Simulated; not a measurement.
## InP: geometry relaxation (part 1 of 3)

System: InP (slab, 18 atoms in the cell).
Method: DFT PBEsol, scalar-relativistic, plane waves, PAW, no spin polarisation.

The structure derives from an entry of the Crystallography Open Database. It belongs to a series of runs on one base structure; here: (2 1 0) slab, atoms relaxed.

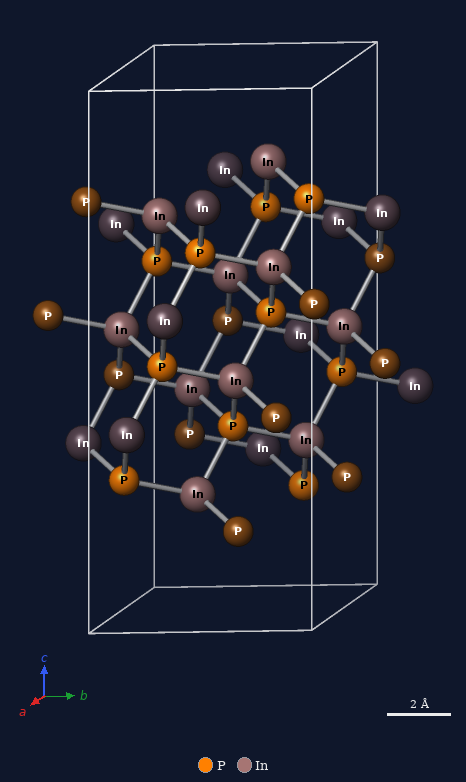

*The input geometry (ball-and-stick view of the cell of the calculation, with the vacuum cut short, seen slightly off an axis; neighbours outside the cell are drawn fainter). An atom can appear more than once, as a periodic image.*

### Key numbers

```csv
quantity,value
outcome,converged
electrons treated,162
free energy,−56387.9146 eV
"work function, top face",4.96 eV
"work function, bottom face",4.93 eV
Fermi energy,0.380 eV
gap on the k-point mesh,none (metallic)
final volume,1011.08 Å³
work function (upper face),4.96 eV
largest force (length of the vector) at the end,0.014 eV/Å
hardware,"2 threads of Intel Xeon (Granite Rapids), 32 GiB of memory available, shared host"
wall time,30 min (CPU time 59 min)
peak memory,2.6 GiB
```

### Remarks

Warnings of the run: the exchange-correlation potential is rough where the density is thin.

### Input file
```yaml
crystal:
  lattice:
    - [5.8781820698, 0.0, 0.0]
    - [-2.9390910349, 6.5720073461, 0.0]
    - [0.0, 0.0, 26.1724124884]
  atoms:
    - { symbol: P, position: [0.1, 0.7, 0.2865612791] }
    - { symbol: In, position: [0.7, 0.4, 0.3116717169] }
    - { symbol: P, position: [0.8, 0.1, 0.3367821546] }
    - { symbol: In, position: [0.4, 0.8, 0.3618925924] }
    - { symbol: P, position: [0.5, 0.5, 0.3870030301] }
    - { symbol: In, position: [0.1, 0.2, 0.4121134679] }
    - { symbol: P, position: [0.2, 0.9, 0.4372239056] }
    - { symbol: In, position: [0.8, 0.6, 0.4623343434] }
    - { symbol: P, position: [0.9, 0.3, 0.4874447811] }
    - { symbol: In, position: [0.5, 0.0, 0.5125552189] }
    - { symbol: P, position: [0.6, 0.7, 0.5376656566] }
    - { symbol: In, position: [0.2, 0.4, 0.5627760944] }
    - { symbol: P, position: [0.3, 0.1, 0.5878865321] }
    - { symbol: In, position: [0.9, 0.8, 0.6129969699] }
    - { symbol: P, position: [0.0, 0.5, 0.6381074076] }
    - { symbol: In, position: [0.6, 0.2, 0.6632178454] }
    - { symbol: P, position: [0.7, 0.9, 0.6883282831] }
    - { symbol: In, position: [0.3, 0.6, 0.7134387209] }
basis:
  ecutwfc: 420
kpoints:
  mp_grid: { grid: [7, 6, 1] }
hamiltonian:
  xc: pbesol
scf:
  occupations: { method: gaussian, width: 0.05 }
output:
  forces: true
  eigenvalues: true
  write_density: true
  write_potential: true
  elf: true
  volumetric_format: npy
relax:
  adjacent_minimum: "off"
  f_tol: 0.02
  max_steps: 60
efield:
  axis: 3
  dipole_correction: true
  ramp_width: 0.04
```

Command:
```bash
dft run input.yaml --threads 2 --pin off --max-ram 5120MiB --backend cpu --events-out ev --progress --plain --runs-dir out
```

### Log
```
Engine: dft, x86_64-unknown-linux-gnu
Pseudopotentials: kind: paw
Pseudopotential: P, paw, valence charge 5, recommended cutoff 420 eV (normal), P.paw
Pseudopotential: In, paw, valence charge 13, recommended cutoff 420 eV (normal), In.paw
Functional definition: PBEsol
  exchange = pbesol_x
  correlation = pbesol_c
Crystal: 18 atoms, lattice volume = 1011.078 Å³
Basis set: ecut = 420 eV, 19727 PW (Γ), exchange–correlation on 80×100×360 points (8 copies of the dense FFT grid, shifted against one another)
Bands: 99, of which v1, the nominal top of the filled ones, is band 81 counted from 1 (80 counted from 0)
Symmetry: 1 space group operations
Space group: P1 (ITA 1), of the structure as read, at distance tolerance 1.0e-4 Å
k-points: 22 of 42 (time reversal used)
Non-local potential: P, projectors of the file, l = 0: 2, l = 1: 2, l = 2: 2
Non-local potential: In, projectors of the file, l = 0: 2, l = 1: 2, l = 2: 2, l = 3: 2
PAW form: soft (Blöchl's): semilocal exchange-correlation on the pseudo side does not see the compensation charge
PAW frozen core: P, regenerated for the run's functional, and the local potential with it (the file was generated under x = pbe(κ = 0.804, μ = 0.2195149727645171), c = pbe(β = 0.06672455060314922))
PAW frozen core: In, regenerated for the run's functional, and the local potential with it (the file was generated under x = pbe(κ = 0.804, μ = 0.2195149727645171), c = pbe(β = 0.06672455060314922))
PAW one-centre angular grid: P, 110 points (default); XC on 64 Gauss nodes
PAW one-centre angular grid: In, 590 points (default); XC on 64 Gauss nodes
Initial density: superposition of atomic densities (neutral atoms: chi_scale 0, normalization atom), corrected by the library's trained network
Initial wavefunctions: pseudopotential atomic-orbital guess
Functional: x = pbesol(κ = 0.804, μ = 0.12345679012345678), c = pbesol(β = 0.046)
SCF iter   1: F=—  HF=-56385.786484 eV  |F-HF|=—  |Δ(HF+E_count)|=         —  Δρ=3.73e-3  dr2=4.04e-1  ethr=1.77e-3  p=0.138 e·Å  D=2.47e-2 V/Å  ΔV_dip=-0.65 eV  dr2_dipole=1.50e-1  V_vac-E_F(+/−)=4.52/5.17 eV  ⟨swp⟩=8.0  Hψ=9572  notcnv=0  defer=129
efield: sawtooth ramp at fractional position 0.9800 (placed from the atoms, in the widest stretch of the axis that holds none; the zero of the levels goes with the place), width 0.0400; the density the first Hamiltonian is built on has a dipole p = 0.138 e·Å; the dipole correction subtracts the counter field D = 2.47e-2 V/Å, which shifts the + side's vacuum level by -0.65 eV against the − side's; the planar-averaged density in the ramp window peaks in size at 6.2e-6 e/Å³
preconditioner: auto → LDOS  [metal: Δε(μ)=0.008 eV  Ē_g=12.653 eV  σ=0.050 eV  W_gap=0.09  n_scr=136 (ndim 8)  ℏωp=14.9 eV  f_vac=0.489  D(μ)=10.50/eV (n_scr^D=48)  β→1.0]
SCF iter   2: F=—  HF=-56385.744646 eV  |F-HF|=—  |Δ(HF+E_count)|=   4.18e-2  Δρ=2.03e-3  dr2=7.80e-2  ethr=2.50e-4  p=0.136 e·Å  D=2.43e-2 V/Å  ΔV_dip=-0.64 eV  dr2_dipole=2.24e-2  V_vac-E_F(+/−)=4.55/5.18 eV  ⟨swp⟩=3.6  Hψ=4900  notcnv=0  defer=250
SCF iter   3: F=—  HF=-56385.734702 eV  |F-HF|=—  |Δ(HF+E_count)|=   9.94e-3  Δρ=8.74e-4  dr2=1.47e-2  ethr=4.82e-5  p=0.137 e·Å  D=2.45e-2 V/Å  ΔV_dip=-0.64 eV  dr2_dipole=3.17e-3  V_vac-E_F(+/−)=4.54/5.18 eV  ⟨swp⟩=2.0  Hψ=3857  notcnv=0  defer=250
SCF iter   4: F=—  HF=-56385.731305 eV  |F-HF|=—  |Δ(HF+E_count)|=   3.40e-3  Δρ=2.46e-4  dr2=1.90e-3  ethr=9.06e-6  p=0.140 e·Å  D=2.50e-2 V/Å  ΔV_dip=-0.65 eV  dr2_dipole=5.03e-4  V_vac-E_F(+/−)=4.53/5.19 eV  ⟨swp⟩=2.0  Hψ=3561  notcnv=0  defer=250
SCF iter   5: F=—  HF=-56385.731273 eV  |F-HF|=—  |Δ(HF+E_count)|=   3.22e-5  Δρ=1.53e-4  dr2=1.11e-3  ethr=1.17e-6  p=0.142 e·Å  D=2.53e-2 V/Å  ΔV_dip=-0.66 eV  dr2_dipole=3.84e-4  V_vac-E_F(+/−)=4.53/5.19 eV  ⟨swp⟩=2.8  Hψ=4045  notcnv=0  defer=250
SCF iter   6: F=—  HF=-56385.731221 eV  |F-HF|=—  |Δ(HF+E_count)|=   5.22e-5  Δρ=6.36e-5  dr2=1.91e-4  ethr=6.83e-7  p=0.143 e·Å  D=2.56e-2 V/Å  ΔV_dip=-0.67 eV  dr2_dipole=6.85e-5  V_vac-E_F(+/−)=4.53/5.20 eV  ⟨swp⟩=1.9  Hψ=2647  notcnv=0  defer=250
SCF iter   7: F=—  HF=-56385.731220 eV  |F-HF|=—  |Δ(HF+E_count)|=   7.69e-7  Δρ=3.19e-5  dr2=3.39e-5  ethr=1.18e-7  p=0.144 e·Å  D=2.57e-2 V/Å  ΔV_dip=-0.67 eV  dr2_dipole=8.43e-6  V_vac-E_F(+/−)=4.52/5.20 eV  ⟨swp⟩=2.0  Hψ=2226  notcnv=0  defer=250
SCF iter   8: F=-56385.731212 eV  HF=-56385.731217 eV  |F-HF|=4.93e-6  |Δ(HF+E_count)|=   2.47e-6  Δρ=1.34e-5  dr2=5.90e-6  ethr=6.17e-9  p=0.144 e·Å  D=2.57e-2 V/Å  ΔV_dip=-0.67 eV  dr2_dipole=3.95e-7  V_vac-E_F(+/−)=4.52/5.20 eV  ⟨swp⟩=25.1  Hψ=27352  notcnv=0
SCF 1 converged in 8 iterations: F = -56385.731212 eV  dr2 = 5.90e-6
  greatest PAW one-centre occupation: 0.983 electrons in one spin orbital (limit 2), on the In atom at site 17 (counted from 0), in its partial waves of l = 2
relax step   1: F+E_penalty+E_count = -56385.73121245 eV  Δ(F+E_penalty+E_count) = +0.000e0 eV  max|allowed force component| = 1.167e0 eV/Å  Δτ_max = 0.0000 Å  (8 SCF iters, dr2 threshold 1.00e-5 eV, accepted)
Initial density: handed on by an earlier stage of this run
Initial wavefunctions: those handed on with the density
iter 1 solved again at ethr=2.94e-4 eV; its pass at ethr=3.10e-3 eV (dr2=4.77e-1 eV) is discarded
SCF iter   1: F=—  HF=-56386.355473 eV  |F-HF|=—  |Δ(HF+E_count)|=         —  Δρ=3.12e-3  dr2=4.93e-1  ethr=2.94e-4  p=0.144 e·Å  D=2.57e-2 V/Å  ΔV_dip=-0.67 eV  dr2_dipole=3.17e-1  V_vac-E_F(+/−)=4.52/5.20 eV  ⟨swp⟩=1.9  Hψ=7725  notcnv=0  defer=247
efield: sawtooth ramp at fractional position 0.9800 (handed on by an earlier solve), width 0.0400; the density the first Hamiltonian is built on has a dipole p = 0.144 e·Å; the dipole correction subtracts the counter field D = 2.57e-2 V/Å, which shifts the + side's vacuum level by -0.67 eV against the − side's; the planar-averaged density in the ramp window peaks in size at 1.9e-7 e/Å³
preconditioner: auto → LDOS  [metal: Δε(μ)=0.005 eV  Ē_g=12.693 eV  σ=0.050 eV  W_gap=0.05  n_scr=136 (ndim 8)  ℏωp=14.9 eV  f_vac=0.492  D(μ)=13.72/eV (n_scr^D=70)  β→1.0]
SCF iter   2: F=—  HF=-56386.338953 eV  |F-HF|=—  |Δ(HF+E_count)|=   1.65e-2  Δρ=1.12e-3  dr2=2.88e-2  ethr=2.94e-4  p=0.160 e·Å  D=2.87e-2 V/Å  ΔV_dip=-0.75 eV  dr2_dipole=6.94e-3  V_vac-E_F(+/−)=4.49/5.24 eV  ⟨swp⟩=2.3  Hψ=2478  notcnv=0  defer=247
SCF iter   3: F=—  HF=-56386.335847 eV  |F-HF|=—  |Δ(HF+E_count)|=   3.11e-3  Δρ=5.53e-4  dr2=6.51e-3  ethr=1.77e-5  p=0.163 e·Å  D=2.92e-2 V/Å  ΔV_dip=-0.76 eV  dr2_dipole=5.15e-4  V_vac-E_F(+/−)=4.50/5.26 eV  ⟨swp⟩=2.0  Hψ=4070  notcnv=0  defer=247
SCF iter   4: F=—  HF=-56386.334315 eV  |F-HF|=—  |Δ(HF+E_count)|=   1.53e-3  Δρ=9.52e-5  dr2=2.56e-4  ethr=4.02e-6  p=0.162 e·Å  D=2.91e-2 V/Å  ΔV_dip=-0.76 eV  dr2_dipole=9.73e-5  V_vac-E_F(+/−)=4.50/5.26 eV  ⟨swp⟩=2.0  Hψ=3659  notcnv=0  defer=247
SCF iter   5: F=—  HF=-56386.334342 eV  |F-HF|=—  |Δ(HF+E_count)|=   2.70e-5  Δρ=5.22e-5  dr2=8.96e-5  ethr=1.58e-7  p=0.163 e·Å  D=2.91e-2 V/Å  ΔV_dip=-0.76 eV  dr2_dipole=2.54e-5  V_vac-E_F(+/−)=4.50/5.26 eV  ⟨swp⟩=3.0  Hψ=4393  notcnv=0  defer=247
SCF iter   6: F=-56386.334327 eV  HF=-56386.334340 eV  |F-HF|=1.31e-5  |Δ(HF+E_count)|=   2.31e-6  Δρ=2.24e-5  dr2=1.44e-5  ethr=5.26e-8  p=0.163 e·Å  D=2.92e-2 V/Å  ΔV_dip=-0.76 eV  dr2_dipole=3.49e-6  V_vac-E_F(+/−)=4.49/5.26 eV  ⟨swp⟩=24.2  Hψ=25766  notcnv=0
SCF 2 converged in 6 iterations: F = -56386.334327 eV  dr2 = 1.44e-5
relax step   2: F+E_penalty+E_count = -56386.33432678 eV  Δ(F+E_penalty+E_count) = -6.031e-1 eV  max|allowed force component| = 8.308e-1 eV/Å  Δτ_max = 0.1949 Å  (6 SCF iters, dr2 threshold 8.52e-5 eV, accepted)
[... from here on the SCF iterations and repeated set-up lines of each step are left out, up to the last step ...]
SCF 3 converged in 7 iterations: F = -56386.793722 eV  dr2 = 2.11e-5
relax step   3: F+E_penalty+E_count = -56386.79372171 eV  Δ(F+E_penalty+E_count) = -4.594e-1 eV  max|allowed force component| = 4.162e-1 eV/Å  Δτ_max = 0.1950 Å  (7 SCF iters, dr2 threshold 4.31e-5 eV, accepted)
SCF 4 converged in 8 iterations: F = -56387.096999 eV  dr2 = 4.33e-5
relax step   4: F+E_penalty+E_count = -56387.09699916 eV  Δ(F+E_penalty+E_count) = -3.033e-1 eV  max|allowed force component| = 2.667e-1 eV/Å  Δτ_max = 0.1965 Å  (8 SCF iters, dr2 threshold 4.35e-5 eV, accepted)
SCF 5 converged in 9 iterations: F = -56387.237702 eV  dr2 = 1.36e-5
relax step   5: F+E_penalty+E_count = -56387.23770159 eV  Δ(F+E_penalty+E_count) = -1.407e-1 eV  max|allowed force component| = 2.119e-1 eV/Å  Δτ_max = 0.1921 Å  (9 SCF iters, dr2 threshold 1.79e-5 eV, accepted)
SCF 6 converged in 9 iterations: F = -56387.357271 eV  dr2 = 1.08e-5
relax step   6: F+E_penalty+E_count = -56387.35727056 eV  Δ(F+E_penalty+E_count) = -1.196e-1 eV  max|allowed force component| = 1.988e-1 eV/Å  Δτ_max = 0.1953 Å  (9 SCF iters, dr2 threshold 1.84e-5 eV, accepted)
SCF 7 converged in 8 iterations: F = -56387.467041 eV  dr2 = 2.14e-5
relax step   7: F+E_penalty+E_count = -56387.46704085 eV  Δ(F+E_penalty+E_count) = -1.098e-1 eV  max|allowed force component| = 1.495e-1 eV/Å  Δτ_max = 0.1952 Å  (8 SCF iters, dr2 threshold 2.49e-5 eV, accepted)
SCF 8 converged in 9 iterations: F = -56387.594267 eV  dr2 = 1.06e-5
relax step   8: F+E_penalty+E_count = -56387.59426737 eV  Δ(F+E_penalty+E_count) = -1.272e-1 eV  max|allowed force component| = 3.034e-1 eV/Å  Δτ_max = 0.1923 Å  (9 SCF iters, dr2 threshold 1.26e-5 eV, accepted)
SCF 9 converged in 7 iterations: F = -56387.786283 eV  dr2 = 5.11e-5
relax step   9: F+E_penalty+E_count = -56387.78628335 eV  Δ(F+E_penalty+E_count) = -1.920e-1 eV  max|allowed force component| = 4.358e-1 eV/Å  Δτ_max = 0.1965 Å  (7 SCF iters, dr2 threshold 5.21e-5 eV, accepted)
SCF 10 converged in 7 iterations: F = -56387.774070 eV  dr2 = 8.06e-5
relax step  10: F+E_penalty+E_count = -56387.77407048 eV  Δ(F+E_penalty+E_count) = +1.221e-2 eV  max|allowed force component| = 1.246e0 eV/Å  Δτ_max = 0.1973 Å  (7 SCF iters, dr2 threshold 1.00e-4 eV, rejected (line search))
SCF 11 converged in 11 iterations: F = -56387.868200 eV  dr2 = 6.00e-8
relax step  11: F+E_penalty+E_count = -56387.86819991 eV  Δ(F+E_penalty+E_count) = -8.192e-2 eV  max|allowed force component| = 2.881e-1 eV/Å  Δτ_max = 0.0962 Å  (11 SCF iters, accepted)
SCF 12 converged in 7 iterations: F = -56387.880596 eV  dr2 = 1.24e-5
relax step  12: F+E_penalty+E_count = -56387.88059571 eV  Δ(F+E_penalty+E_count) = -1.240e-2 eV  max|allowed force component| = 2.622e-1 eV/Å  Δτ_max = 0.0974 Å  (7 SCF iters, dr2 threshold 3.63e-5 eV, accepted)
SCF 13 converged in 7 iterations: F = -56387.902458 eV  dr2 = 2.39e-5
relax step  13: F+E_penalty+E_count = -56387.90245838 eV  Δ(F+E_penalty+E_count) = -2.186e-2 eV  max|allowed force component| = 1.322e-1 eV/Å  Δτ_max = 0.1281 Å  (7 SCF iters, dr2 threshold 3.00e-5 eV, accepted)
SCF 14 converged in 7 iterations: F = -56387.914077 eV  dr2 = 1.66e-6
relax step  14: F+E_penalty+E_count = -56387.91407699 eV  Δ(F+E_penalty+E_count) = -1.162e-2 eV  max|allowed force component| = 2.785e-2 eV/Å  Δτ_max = 0.0674 Å  (7 SCF iters, dr2 threshold 4.45e-6 eV, accepted)
SCF iter   1: F=—  HF=-56387.914692 eV  |F-HF|=—  |Δ(HF+E_count)|=         —  Δρ=2.33e-4  dr2=4.15e-4  ethr=3.57e-6  p=-0.005 e·Å  D=-8.56e-4 V/Å  ΔV_dip=0.02 eV  dr2_dipole=2.42e-6  V_vac-E_F(+/−)=4.96/4.93 eV  ⟨swp⟩=3.0  Hψ=5216  notcnv=0  defer=275
efield: sawtooth ramp at fractional position 0.9800 (handed on by an earlier solve), width 0.0400; the density the first Hamiltonian is built on has a dipole p = -0.005 e·Å; the dipole correction subtracts the counter field D = -8.56e-4 V/Å, which shifts the + side's vacuum level by +0.02 eV against the − side's; the planar-averaged density in the ramp window peaks in size at 2.0e-7 e/Å³
preconditioner: auto → LDOS  [metal: Δε(μ)=0.013 eV  Ē_g=12.709 eV  σ=0.050 eV  W_gap=0.15  n_scr=136 (ndim 8)  ℏωp=14.9 eV  f_vac=0.507  D(μ)=8.12/eV (n_scr^D=36)  β→1.0]
SCF iter   2: F=—  HF=-56387.914645 eV  |F-HF|=—  |Δ(HF+E_count)|=   4.69e-5  Δρ=8.74e-5  dr2=2.05e-4  ethr=2.56e-7  p=-0.005 e·Å  D=-8.54e-4 V/Å  ΔV_dip=0.02 eV  dr2_dipole=2.34e-6  V_vac-E_F(+/−)=4.96/4.93 eV  ⟨swp⟩=2.2  Hψ=4303  notcnv=0  defer=275
SCF iter   3: F=—  HF=-56387.914603 eV  |F-HF|=—  |Δ(HF+E_count)|=   4.20e-5  Δρ=3.35e-5  dr2=3.17e-5  ethr=1.27e-7  p=-0.005 e·Å  D=-8.57e-4 V/Å  ΔV_dip=0.02 eV  dr2_dipole=1.30e-9  V_vac-E_F(+/−)=4.96/4.93 eV  ⟨swp⟩=2.7  Hψ=3723  notcnv=0  defer=275
SCF iter   4: F=—  HF=-56387.914589 eV  |F-HF|=—  |Δ(HF+E_count)|=   1.40e-5  Δρ=7.72e-6  dr2=1.07e-6  ethr=1.96e-8  p=-0.005 e·Å  D=-8.58e-4 V/Å  ΔV_dip=0.02 eV  dr2_dipole=8.34e-9  V_vac-E_F(+/−)=4.96/4.93 eV  ⟨swp⟩=3.0  Hψ=4009  notcnv=0  defer=275
SCF iter   5: F=—  HF=-56387.914589 eV  |F-HF|=—  |Δ(HF+E_count)|=   2.84e-8  Δρ=3.48e-6  dr2=3.30e-7  ethr=6.63e-10  p=-0.005 e·Å  D=-8.62e-4 V/Å  ΔV_dip=0.02 eV  dr2_dipole=6.18e-9  V_vac-E_F(+/−)=4.96/4.93 eV  ⟨swp⟩=2.6  Hψ=3884  notcnv=0  defer=275
SCF iter   6: F=—  HF=-56387.914589 eV  |F-HF|=—  |Δ(HF+E_count)|=   7.14e-8  Δρ=2.12e-6  dr2=1.19e-7  ethr=2.04e-10  p=-0.005 e·Å  D=-8.61e-4 V/Å  ΔV_dip=0.02 eV  dr2_dipole=1.30e-8  V_vac-E_F(+/−)=4.96/4.93 eV  ⟨swp⟩=2.0  Hψ=3731  notcnv=0  defer=275
SCF iter   7: F=-56387.914589 eV  HF=-56387.914589 eV  |F-HF|=1.60e-8  |Δ(HF+E_count)|=   3.40e-8  Δρ=1.32e-6  dr2=4.55e-8  ethr=6.17e-11  p=-0.005 e·Å  D=-8.63e-4 V/Å  ΔV_dip=0.02 eV  dr2_dipole=1.40e-11  V_vac-E_F(+/−)=4.96/4.93 eV  ⟨swp⟩=19.4  Hψ=18705  notcnv=0
SCF 15 converged in 7 iterations: F = -56387.914589 eV  dr2 = 4.55e-8
relax step  15: F+E_penalty+E_count = -56387.91458931 eV  Δ(F+E_penalty+E_count) = -5.123e-4 eV  max|allowed force component| = 1.361e-2 eV/Å  Δτ_max = 0.0154 Å  (7 SCF iters, accepted)
```

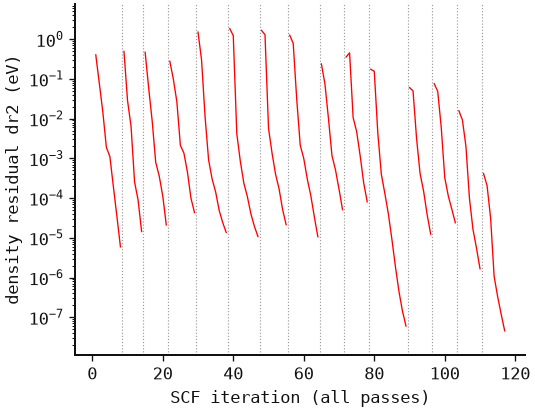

*Convergence of the self-consistent field: density residual dr2 against the SCF iteration. The dotted lines part the SCF passes of the relaxation: geometry steps, rejected trials and re-solves on a re-selected basis.*

The 15 passes take 6 to 11 iterations each, 117 in all.
